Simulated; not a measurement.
# MgSiH (quartet): the correlation ladder at angle Mg2–Si1–H3 = 180.0°, 6-31G, part 2 of 2

Gaussian basis; 6-31G, core rule «outside noble gas», up to 10 orbitals frozen. Earlier steps stand in the parts before.

## Step 10: CCSDTQ on UHF

in.yaml reads:

```yaml
crystal:
  periodic: [false, false, false]
  atoms:
    - {symbol: Si, position_ang: [0.000000, 0.000000, 0.327533]}
    - {symbol: Mg, position_ang: [0.000000, 0.000000, -2.151667]}
    - {symbol: H, position_ang: [0.000000, 0.000000, 1.824133]}
basis:
  gaussian: {orbitals: 6-31G}
magnetization: {spin_polarized: true, initial_magnetization: 3}
correlation: {method: ccsdtq, electrons: outside_noble_gas}
```

Started as:

```console
> dft run in.yaml --threads 1 --pin off --events-out ev --progress --plain --max-ram 2393MiB
```

What it wrote:

```text
Functional definition: HF
  name "HF"
  cite "Fock, Z. Phys. 61, 126 (1930) doi:10.1007/BF01340294"
  parent pbe
  exchange = exact_x
  correlation = 0
538 factors; integrals over basis functions are off by at most 1.4e-7 eV
mean field evaluation 1: about -13305.6286 eV, gradient 5.7e0 eV
mean field evaluation 2: about -13305.6449 eV, gradient 5.7e0 eV
mean field evaluation 4: about -13306.5703 eV, gradient 1.3e0 eV
mean field evaluation 8: about -13306.6496 eV, gradient 7.7e-3 eV
mean field evaluation 16: about -13306.5379 eV, gradient 1.3e0 eV
mean field evaluation 32: about -13303.4626 eV, gradient 1.6e-3 eV
mean field evaluation 64: about -13303.2026 eV, gradient 2.8e0 eV
mean field -13306.64955195 eV, -489.0103514632 hartree, gradient 1.7e-6 eV, S^2 3.774732; 2 other end points of the search recorded, 0 dependent functions left out
determinant -13306.64955195 eV, -489.0103514632 hartree, with singles and doubles -13308.10534670 eV, -489.0638509335 hartree
determinant -13303.46262395 eV, -488.8932340193 hartree, with singles and doubles -13304.76399609 eV, -488.9410585635 hartree
determinant -13303.21676894 eV, -488.8841990145 hartree, with singles and doubles -13304.81833034 eV, -488.9430553101 hartree
10 core orbitals not correlated: weight in the atoms' cores, before any rotation towards them, 1.000 or more for the frozen orbitals, at most 0.000 for the correlated occupied ones
reference -13306.64955195 eV, -489.0103514632 hartree; 5, 2 occupied and 13, 16 virtual orbitals, 538 factors
second order -0.99056418 eV of doubles, -0.00000000 eV of singles
cycle   1  -1.26130850 eV  change   -2.7e-1 eV  update   6.4e-2
cycle   2  -1.46628907 eV  change   -2.0e-1 eV  update   3.5e-2
cycle   3  -1.49732392 eV  change   -3.1e-2 eV  update   1.5e-2
cycle   4  -1.50284607 eV  change   -5.5e-3 eV  update   7.3e-3
cycle   5  -1.50397574 eV  change   -1.1e-3 eV  update   3.1e-3
cycle   6  -1.50448187 eV  change   -5.1e-4 eV  update   1.8e-3
cycle   7  -1.50446934 eV  change    1.3e-5 eV  update   7.4e-4
cycle   8  -1.50468044 eV  change   -2.1e-4 eV  update   4.6e-4
cycle   9  -1.50481111 eV  change   -1.3e-4 eV  update   2.0e-4
cycle  10  -1.50471300 eV  change    9.8e-5 eV  update   1.0e-4
cycle  11  -1.50470690 eV  change    6.1e-6 eV  update   4.7e-5
cycle  12  -1.50470727 eV  change   -3.7e-7 eV  update   1.7e-5
cycle  13  -1.50471647 eV  change   -9.2e-6 eV  update   8.2e-6
cycle  14  -1.50472492 eV  change   -8.4e-6 eV  update   4.1e-6
cycle  15  -1.50472564 eV  change   -7.2e-7 eV  update   1.3e-6
cycle  16  -1.50472528 eV  change    3.6e-7 eV  update   6.0e-7
Total energy: -13308.15427723 eV, -489.0656490972 hartree
```

Wall time 11 s (1 thread of Arm Neoverse V2, shared host).

From the report: ⟨S²⟩ of the determinant 3.775 (pure quartet: 3.75); correlation -1.5047 eV; T1 0.027; largest double amplitude 0.05.

## Step 11: CASSCF and MRCISD+Q, 5 electrons in 5 orbitals

Edit in.yaml of step 10 so:

```diff
@@ -8,3 +8,3 @@
   gaussian: {orbitals: 6-31G}
-magnetization: {spin_polarized: true, initial_magnetization: 3}
-correlation: {method: ccsdtq, electrons: outside_noble_gas}
+magnetization: {spin_polarized: false, initial_magnetization: 3}
+correlation: {method: fic_mrcisd_q, electrons: outside_noble_gas, active_space: {window: {electrons: 5, orbitals: 5}}}
```

Launched as before.

What it wrote:

```text
Functional definition: HF
  name "HF"
  cite "Fock, Z. Phys. 61, 126 (1930) doi:10.1007/BF01340294"
  parent pbe
  exchange = exact_x
  correlation = 0
304 factors; integrals over basis functions are off by at most 1.9e-4 eV
mean field evaluation 1: about -13305.7802 eV, gradient 5.7e0 eV
mean field evaluation 2: about -13305.7964 eV, gradient 5.7e0 eV
mean field evaluation 4: about -13306.4925 eV, gradient 8.2e-1 eV
mean field evaluation 8: about -13306.5174 eV, gradient 6.1e-4 eV
mean field -13306.51743300 eV, -489.0054961813 hartree, gradient 3.1e-6 eV, S^2 3.750000; 0 other end points of the search recorded, 0 dependent functions left out
reference -13306.51743300 eV, -489.0054961813 hartree; 15, 12 occupied and 13, 16 virtual orbitals, 304 factors
state -13307.00486789 eV, -489.0234090830 hartree
contracted CI cycle   1: correlation 0.00000000 eV, 0.0000000000 hartree, residual 5.42e0 eV
contracted CI cycle   2: correlation -0.97528777 eV, -0.0358411646 hartree, residual 1.43e0 eV
contracted CI cycle   3: correlation -1.05911193 eV, -0.0389216457 hartree, residual 5.79e-1 eV
contracted CI cycle   4: correlation -1.07130397 eV, -0.0393696946 hartree, residual 2.20e-1 eV
contracted CI cycle   5: correlation -1.07271779 eV, -0.0394216518 hartree, residual 8.64e-2 eV
contracted CI cycle   6: correlation -1.07290438 eV, -0.0394285087 hartree, residual 3.60e-2 eV
contracted CI cycle   7: correlation -1.07293725 eV, -0.0394297167 hartree, residual 1.38e-2 eV
contracted CI cycle   8: correlation -1.07294267 eV, -0.0394299157 hartree, residual 5.05e-3 eV
contracted CI cycle   9: correlation -1.07294337 eV, -0.0394299416 hartree, residual 1.93e-3 eV
contracted CI cycle  10: correlation -1.07294346 eV, -0.0394299450 hartree, residual 7.13e-4 eV
state -13307.00486789 eV, -489.0234090830 hartree; corrected -13308.13642524 eV, -489.0649930488 hartree
state -13306.73068360 eV, -489.0133329964 hartree
contracted CI cycle   1: correlation 0.00000000 eV, 0.0000000000 hartree, residual 6.62e0 eV
contracted CI cycle   2: correlation -1.24389002 eV, -0.0457121151 hartree, residual 1.44e0 eV
contracted CI cycle   3: correlation -1.32579824 eV, -0.0487221865 hartree, residual 4.68e-1 eV
contracted CI cycle   4: correlation -1.33304254 eV, -0.0489884096 hartree, residual 1.43e-1 eV
contracted CI cycle   5: correlation -1.33375694 eV, -0.0490146636 hartree, residual 4.92e-2 eV
contracted CI cycle   6: correlation -1.33384171 eV, -0.0490177787 hartree, residual 1.62e-2 eV
contracted CI cycle   7: correlation -1.33385171 eV, -0.0490181463 hartree, residual 6.61e-3 eV
contracted CI cycle   8: correlation -1.33385311 eV, -0.0490181975 hartree, residual 2.18e-3 eV
contracted CI cycle   9: correlation -1.33385326 eV, -0.0490182031 hartree, residual 7.11e-4 eV
state -13306.73068360 eV, -489.0133329964 hartree; corrected -13308.14227353 eV, -489.0652079694 hartree
state -13306.73068360 eV, -489.0133329964 hartree; corrected -13308.14227353 eV, -489.0652079694 hartree
the orbitals are reached from a further start. From the first start the search ends at -13307.00486253 eV, -489.0234088862 hartree
WARN: the results are in doubt because another end's mean lies 0.274 eV lower, and its corrected mean 0.006 eV higher
Total energy: -13308.14227353 eV, -489.0652079694 hartree
In doubt: another end's mean lies 0.274 eV lower, and its corrected mean 0.006 eV higher
```

Run time: 1.1 s. Hardware: 1 thread of Arm Neoverse V2, shared host.

From the report: 11 determinants; active occupations 1.98, 1.00, 1.00, 1.00, 0.02. Mind the lines of doubt at the end of the log.

## Step 12: CASSCF and NEVPT2, 5 electrons in 5 orbitals

Edit in.yaml of step 11 so:

```diff
@@ -9,2 +9,2 @@
 magnetization: {spin_polarized: false, initial_magnetization: 3}
-correlation: {method: fic_mrcisd_q, electrons: outside_noble_gas, active_space: {window: {electrons: 5, orbitals: 5}}}
+correlation: {method: sc_nevpt2, electrons: outside_noble_gas, active_space: {window: {electrons: 5, orbitals: 5}}}
```

The command is unchanged.

What it wrote:

```text
Functional definition: HF
  name "HF"
  cite "Fock, Z. Phys. 61, 126 (1930) doi:10.1007/BF01340294"
  parent pbe
  exchange = exact_x
  correlation = 0
304 factors; integrals over basis functions are off by at most 1.9e-4 eV
mean field evaluation 1: about -13305.7802 eV, gradient 5.7e0 eV
mean field evaluation 2: about -13305.7964 eV, gradient 5.7e0 eV
mean field evaluation 4: about -13306.4925 eV, gradient 8.2e-1 eV
mean field evaluation 8: about -13306.5174 eV, gradient 6.1e-4 eV
mean field -13306.51743300 eV, -489.0054961813 hartree, gradient 3.1e-6 eV, S^2 3.750000; 0 other end points of the search recorded, 0 dependent functions left out
reference -13306.51743300 eV, -489.0054961813 hartree; 15, 12 occupied and 13, 16 virtual orbitals, 304 factors
state -13307.00486789 eV, -489.0234090830 hartree
state -13307.00486789 eV, -489.0234090830 hartree; corrected -13307.71305454 eV, -489.0494344623 hartree
state -13306.73068360 eV, -489.0133329964 hartree
state -13306.73068360 eV, -489.0133329964 hartree; corrected -13307.64660069 eV, -489.0469923285 hartree
state -13307.00486789 eV, -489.0234090830 hartree; corrected -13307.71305454 eV, -489.0494344623 hartree
Total energy: -13307.71305454 eV, -489.0494344623 hartree
```

It took 0.66 s on 1 thread of Arm Neoverse V2, shared host.

From the report: 11 determinants; active occupations 1.97, 1.00, 1.00, 1.00, 0.03.

## Step 13: CASSCF and MRCISD+Q, 7 electrons in 9 orbitals

Edit in.yaml of step 12 so:

```diff
@@ -9,2 +9,2 @@
 magnetization: {spin_polarized: false, initial_magnetization: 3}
-correlation: {method: sc_nevpt2, electrons: outside_noble_gas, active_space: {window: {electrons: 5, orbitals: 5}}}
+correlation: {method: fic_mrcisd_q, electrons: outside_noble_gas, active_space: {window: {electrons: 7, orbitals: 9}, shells: [{species: H, l: s, shell: 1}, {species: Mg, l: s, shell: 3}, {species: Mg, l: p, shell: 3}, {species: Si, l: s, shell: 3}, {species: Si, l: p, shell: 3}]}}
```

Launched as before.

What it wrote:

```text
Functional definition: HF
  name "HF"
  cite "Fock, Z. Phys. 61, 126 (1930) doi:10.1007/BF01340294"
  parent pbe
  exchange = exact_x
  correlation = 0
538 factors; integrals over basis functions are off by at most 1.4e-7 eV
mean field evaluation 1: about -13305.7801 eV, gradient 5.7e0 eV
mean field evaluation 2: about -13305.7964 eV, gradient 5.7e0 eV
mean field evaluation 4: about -13306.4928 eV, gradient 8.2e-1 eV
mean field evaluation 8: about -13306.5175 eV, gradient 6.1e-4 eV
mean field -13306.51753200 eV, -489.0054998193 hartree, gradient 3.1e-6 eV, S^2 3.750000; 0 other end points of the search recorded, 0 dependent functions left out
reference -13306.51753200 eV, -489.0054998193 hartree; 15, 12 occupied and 13, 16 virtual orbitals, 538 factors
state -13307.68505671 eV, -489.0484055613 hartree
contracted CI cycle   1: correlation 0.00000000 eV, 0.0000000000 hartree, residual 3.82e0 eV
contracted CI cycle   2: correlation -0.42508561 eV, -0.0156216079 hartree, residual 9.46e-1 eV
contracted CI cycle   3: correlation -0.44822183 eV, -0.0164718484 hartree, residual 2.50e-1 eV
contracted CI cycle   4: correlation -0.44968142 eV, -0.0165254873 hartree, residual 6.83e-2 eV
contracted CI cycle   5: correlation -0.44977981 eV, -0.0165291033 hartree, residual 1.85e-2 eV
contracted CI cycle   6: correlation -0.44978938 eV, -0.0165294550 hartree, residual 5.77e-3 eV
contracted CI cycle   7: correlation -0.44979030 eV, -0.0165294887 hartree, residual 1.83e-3 eV
contracted CI cycle   8: correlation -0.44979038 eV, -0.0165294916 hartree, residual 6.03e-4 eV
state -13307.68505671 eV, -489.0484055613 hartree; corrected -13308.14260457 eV, -489.0652201349 hartree
Total energy: -13308.14260457 eV, -489.0652201349 hartree
Checks for a lower state left out: starts, orbital_swaps
```

Run time: 4.4 s. Hardware: 1 thread of Arm Neoverse V2, shared host; peak memory 0.31 GiB.

From the report: 1,184 determinants; active occupations 1.97, 1.96, 1.00, 0.99, 0.99, 0.04, 0.02, 0.02, 0.01.

## Step 14: CASSCF and NEVPT2, 7 electrons in 9 orbitals

in.yaml reads:

```yaml
crystal:
  periodic: [false, false, false]
  atoms:
    - {symbol: Si, position_ang: [0.000000, 0.000000, 0.327533]}
    - {symbol: Mg, position_ang: [0.000000, 0.000000, -2.151667]}
    - {symbol: H, position_ang: [0.000000, 0.000000, 1.824133]}
basis:
  gaussian: {orbitals: 6-31G}
magnetization: {spin_polarized: false, initial_magnetization: 3}
correlation: {method: sc_nevpt2, electrons: outside_noble_gas, active_space: {window: {electrons: 7, orbitals: 9}, shells: [{species: H, l: s, shell: 1}, {species: Mg, l: s, shell: 3}, {species: Mg, l: p, shell: 3}, {species: Si, l: s, shell: 3}, {species: Si, l: p, shell: 3}]}}
```

The command is unchanged.

What it wrote:

```text
Functional definition: HF
  name "HF"
  cite "Fock, Z. Phys. 61, 126 (1930) doi:10.1007/BF01340294"
  parent pbe
  exchange = exact_x
  correlation = 0
538 factors; integrals over basis functions are off by at most 1.4e-7 eV
mean field evaluation 1: about -13305.7801 eV, gradient 5.7e0 eV
mean field evaluation 2: about -13305.7964 eV, gradient 5.7e0 eV
mean field evaluation 4: about -13306.4928 eV, gradient 8.2e-1 eV
mean field evaluation 8: about -13306.5175 eV, gradient 6.1e-4 eV
mean field -13306.51753200 eV, -489.0054998193 hartree, gradient 3.1e-6 eV, S^2 3.750000; 0 other end points of the search recorded, 0 dependent functions left out
reference -13306.51753200 eV, -489.0054998193 hartree; 15, 12 occupied and 13, 16 virtual orbitals, 538 factors
state -13307.68505671 eV, -489.0484055613 hartree
state -13307.68505671 eV, -489.0484055613 hartree; corrected -13308.00503191 eV, -489.0601644331 hartree
Total energy: -13308.00503191 eV, -489.0601644331 hartree
Checks for a lower state left out: starts, orbital_swaps
```

Wall time 2.5 s (1 thread of Arm Neoverse V2, shared host).

From the report: 1,184 determinants; active occupations 1.97, 1.96, 1.00, 0.99, 0.99, 0.04, 0.02, 0.02, 0.01.

## Step 15: Full CI

in.yaml reads:

```yaml
crystal:
  periodic: [false, false, false]
  atoms:
    - {symbol: Si, position_ang: [0.000000, 0.000000, 0.327533]}
    - {symbol: Mg, position_ang: [0.000000, 0.000000, -2.151667]}
    - {symbol: H, position_ang: [0.000000, 0.000000, 1.824133]}
basis:
  gaussian: {orbitals: 6-31G}
magnetization: {spin_polarized: false, initial_magnetization: 3}
correlation: {method: fci, electrons: outside_noble_gas}
```

Launched as before.

What it wrote:

```text
Functional definition: HF
  name "HF"
  cite "Fock, Z. Phys. 61, 126 (1930) doi:10.1007/BF01340294"
  parent pbe
  exchange = exact_x
  correlation = 0
538 factors; integrals over basis functions are off by at most 1.4e-7 eV
mean field evaluation 1: about -13305.7801 eV, gradient 5.7e0 eV
mean field evaluation 2: about -13305.7964 eV, gradient 5.7e0 eV
mean field evaluation 4: about -13306.4928 eV, gradient 8.2e-1 eV
mean field evaluation 8: about -13306.5175 eV, gradient 6.1e-4 eV
mean field -13306.51753200 eV, -489.0054998193 hartree, gradient 3.1e-6 eV, S^2 3.750000; 0 other end points of the search recorded, 0 dependent functions left out
mean field evaluation 16: about -13306.5703 eV, gradient 1.3e0 eV
10 core orbitals not correlated: weight in the atoms' cores, before any rotation towards them, 1.000 or more for the frozen orbitals, at most 0.000 for the correlated occupied ones
reference -13306.51753200 eV, -489.0054998193 hartree; 5, 2 occupied and 13, 16 virtual orbitals, 538 factors
state -13308.15373262 eV, -489.0656290832 hartree
Total energy: -13308.15373262 eV, -489.0656290832 hartree
```

Run time: 3.5 s. Hardware: 1 thread of Arm Neoverse V2, shared host.

From the report: 331,072 determinants, symmetry A2.

## Step 16: How many determinants matter

Natural occupations of the FCI state about the gap (report; correlated orbitals 1 to 10): 1.963, 1.945, 0.992, 0.990, 0.990, 0.044, 0.020, 0.020, 0.015, 0.006. The count of effectively unpaired electrons, Σ n²(2 − n)², is 3.03; a single determinant of this spin has 3.

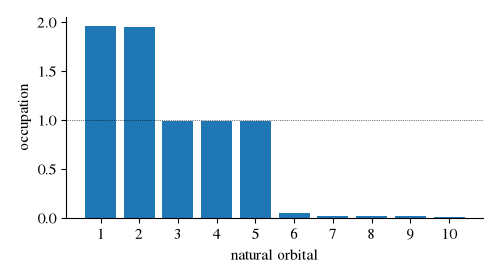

Natural occupations of the FCI state.

## Step 17: Misses and costs

The yardstick is full CI for this spin, exact in this basis with these frozen cores. Rows without a time are mean-field rows or come out of runs for another level: lower rungs of the coupled-cluster runs, CASSCF and MRCISD of the multireference runs, or the Hartree-Fock search.

Differences are taken before rounding.

```csv
method,energy from the lowest ROHF (kcal/mol),from FCI (kcal/mol),time
ROHF,0.00,+37.73,
UHF,-3.04,+34.69,
RMP2,-25.36,+12.38,
UMP2,-25.89,+11.85,
CISD,-35.78,+1.95,0.66 s
RCCSD,-36.56,+1.18,
UCCSD,-36.62,+1.12,
RCCSD(T),-37.36,+0.37,0.54 s
UCCSD(T),-37.36,+0.38,0.69 s
BCCD(T),-37.31,+0.42,0.69 s
RCCSDT,-37.71,+0.03,
UCCSDT,-37.72,+0.01,
RCCSDT(Q),-37.73,0.00,2.3 s
UCCSDT(Q),-37.75,-0.02,2 s
RCCSDTQ,-37.74,0.00,11 s
UCCSDTQ,-37.75,-0.01,11 s
CASSCF pair,-11.24,+26.49,
NEVPT2 pair,-27.57,+10.16,0.66 s
CASSCF valence,-26.93,+10.81,
NEVPT2 valence,-34.30,+3.43,2.5 s
MRCISD valence,-37.30,+0.44,
MRCISD+Q valence,-37.48,+0.26,4.4 s
FCI,-37.73,0,3.5 s
```

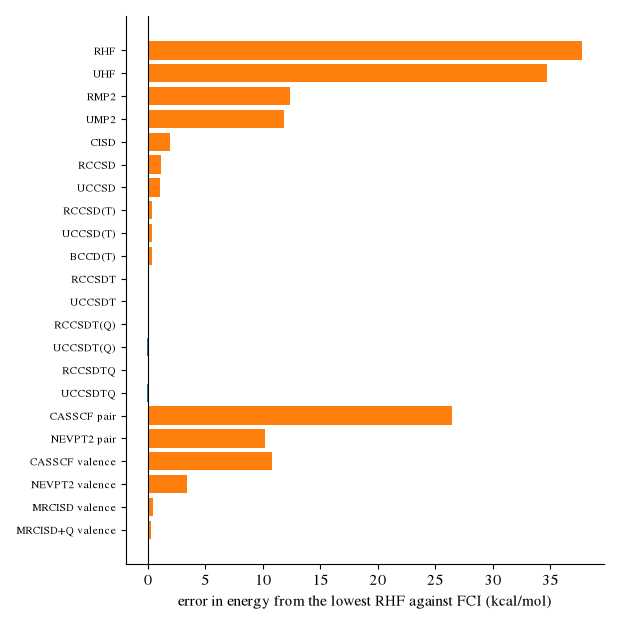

Deviations from FCI, method by method.

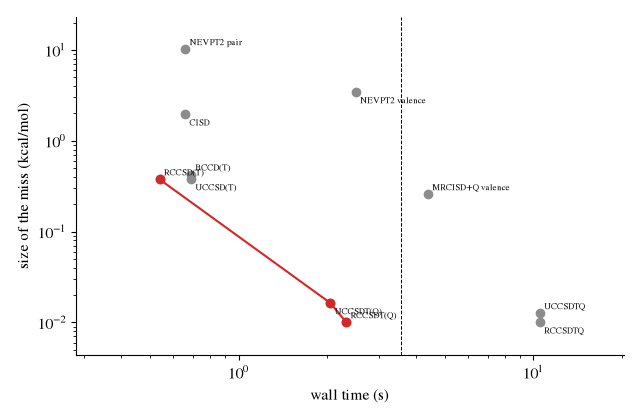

Accuracy for the time spent; red marks the levels that beat every quicker one drawn (of those quicker than the yardstick), and the dashed line is the time of FCI. Misses under 0.01 kcal/mol are drawn at that value. Times are from a shared host.

Not comparable, so not listed: CASSCF and MRCISD+Q, 5 electrons in 5 orbitals (they don't share determinant, frozen orbitals or solution with the rows shown, or repeat one).

## Step 18: Summary of results

What follows sums up all 2 parts.

| quantity | value |
| --- | --- |
| FCI from the ROHF energy | -1.6363 eV |
| RMP2 from FCI | +12.38 kcal/mol |
| UMP2 from FCI | +11.85 kcal/mol |
| RCCSD from FCI | +1.18 kcal/mol |
| RCCSD(T) from FCI | +0.37 kcal/mol |
| UCCSD(T) from FCI | +0.38 kcal/mol |
| RCCSDT(Q) from FCI | 0.00 kcal/mol |
| UCCSDT(Q) from FCI | -0.02 kcal/mol |
| NEVPT2 pair from FCI | +10.16 kcal/mol |
| NEVPT2 valence from FCI | +3.43 kcal/mol |
| MRCISD+Q valence from FCI | +0.26 kcal/mol |
| levels within 1 kcal/mol (43 meV) | RCCSD(T), UCCSD(T), BCCD(T), RCCSDT, UCCSDT, RCCSDT(Q), UCCSDT(Q), RCCSDTQ, UCCSDTQ, MRCISD valence, MRCISD+Q valence |
| T1 diagnostic | 0.034 |
| effectively unpaired electrons | 3.03 |

What this shows: RCCSD(T) misses by +0.37 kcal/mol, 1.0 % of the correlation energy. One determinant dominates. Of the multireference levels listed MRCISD+Q valence comes nearest in total energy (+0.26 kcal/mol), which doesn't show that its space is the better one. These misses are within one basis, not against nature; the frozen cores of restricted and unrestricted runs differ, which can shift their rows.

Levels on UHF freeze UHF's core orbitals, full CI those of ROHF, so the U rows can settle a little off it for that reason alone.

With open shells the CI space here admits some higher excitations, so it is larger than plain CISD.

For cost: RCCSDT(Q) gets within 0.00 kcal/mol in 2.3 s, where FCI took 3.5 s; the quickest level in the cost chart, RCCSD(T), takes 0.54 s and misses by 0.37 kcal/mol.
